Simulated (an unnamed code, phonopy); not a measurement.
## CsH: free energy at 300 K against volume, fitted and tested on a withheld row

The database entry behind the starting cell differs from later determinations by our own check (0.1 to 0.3 % short, probably kX units), so it need not match the best structure at ambient conditions.

System: CsH, 1 Cs and 1 H in the cell, space group Fm-3m. From the study “Quasi-harmonic thermodynamics of CsH (Fm-3m)”.

Method: DFT LDA, scalar-relativistic, plane waves, PAW (unnamed code).

Computed values, one withheld:

```
volume (Å³/atom)  free energy at 300 K (meV/atom)
          28.335                                ?
          28.763                             2.81
          29.307                             2.03
          29.805                             1.88
          30.311                             2.22
          30.827                             3.05
```

Choose a law, fit it, and give the withheld free energy at 300 K (volume = 28.335 Å³/atom).

**Law.** Energy against volume follows the Birch–Murnaghan form, which is a polynomial in the Eulerian strain: second order (which fixes B′ at 4), a parabola in t = (V/29.805)^(−2/3) − 1. In symbols, E = c0 + c1 t + c2 t², with free energy at 300 K in meV/atom.

**Fit.** Least squares on 5 rows gives c0 = 1.8775, c1 = -8.7219 and c2 = 1980.39.

```
volume (Å³/atom)          t  computed    fit  computed − fit
          28.763   0.024008      2.81  2.810           0.000
          29.307   0.011297      2.03  2.032          -0.002
          29.805          0      1.88  1.877           0.002
          30.311   -0.01116      2.22  2.221          -0.001
          30.827  -0.022226      3.05  3.050           0.000
```

The slope vanishes at t = 0.002202, so the minimum lies at V = 29.805 × (1 + t)^(−3/2) = 29.71 Å³/atom. There B = V d²E/dV² = (4/9)(1 + t)² (d²E/dt²) / V = 9.54 GPa.

**Prediction.** At volume = 28.335 Å³/atom, t = 0.034294, so the law predicts 3.907 meV/atom. The computed value is 3.91 meV/atom, within one unit of its last digit of the prediction. The row lies beyond the fitted rows, so this is an extrapolation. The miss is of the size of the rounding of the printed values.

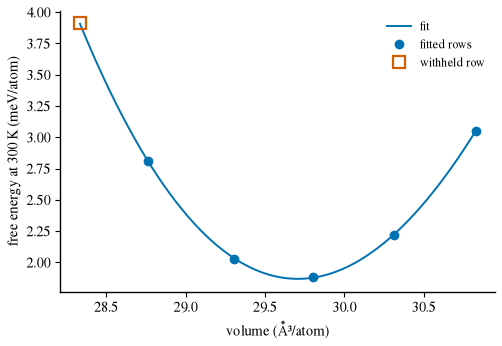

The rows, the fitted law and the withheld row.

Measured cost of this study's runs, whether or not they are used above (unnamed code, LDA, CsH, 2 atoms), all on 2 threads of Arm Neoverse V2, shared host:

| run | k-mesh | cutoff | q-mesh | runs | wall time |
| --- | --- | --- | --- | --- | --- |
| SCF | 6×6×6 | 420 eV | – | 1 | 0.76 s |
| cell relaxation | 8×8×8 | 420 eV | – | 3 | 1.9 to 5 s each |
| DFPT phonons and thermal expansion | 8×8×8 | 487.2 eV | 2×2×2 | 1 | 4.2 min |

[Logs are printed without paths, hosts, clocks, repeated set-up lines and the standing remarks that a program may print on its own settings, such as how far it seeks lower states.]

[Hosts, paths, dates, database ids (printed as entryN), source tags and the programs' standing remarks are cut or masked in the printed files.]

[A step with changed settings may run another functional than the one named; its input shows which.]
